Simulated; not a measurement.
# Density of states of 1H-TiS₂ monolayer

1H-TiS₂ monolayer; a = 3.348 Å in the plane. Calculated with the PBEsol functional (a plane-wave cutoff of 420 eV and 12 × 12 × 1 k-points). The curves are smoothed (Gaussian, σ = 0.13 eV). Zero is the top of the valence band.

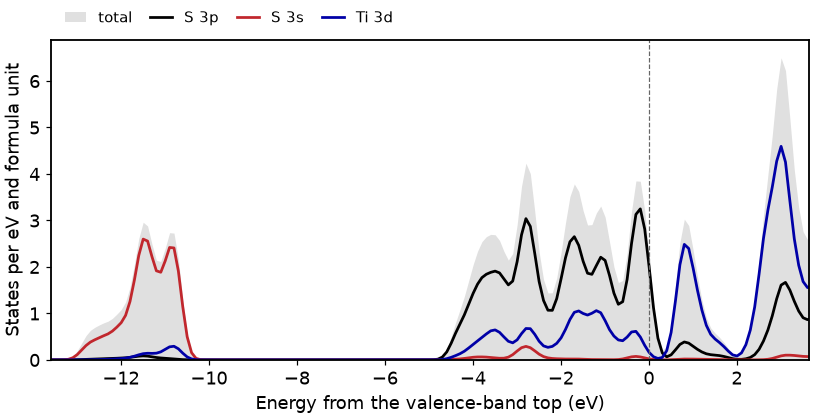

## Exercises

1. Where in the plot is the highest peak of filled states, and what makes it?
2. What are the lowest empty states made of?
3. What are the highest filled states made of?

## Answers

1. Near −2.8 eV; mostly S 3p (72 %) with Ti 3d (16 %).
2. Mostly Ti 3d (82 %) with S 3p (14 %), counted over 1.5 eV from the edge.
3. Mostly S 3p (80 %) with Ti 3d (18 %), counted over the uppermost 1 eV.

PBEsol as a rule gives too small a gap.

Run time: 2.8 s on 8 threads of Intel Xeon at 2.60GHz (Ice Lake), shared host (SCF, states at listed k-points, fields at the nuclei and DOS, PBEsol, TiS2, 3 atoms, k-mesh 12×12×1, cutoff 420 eV).
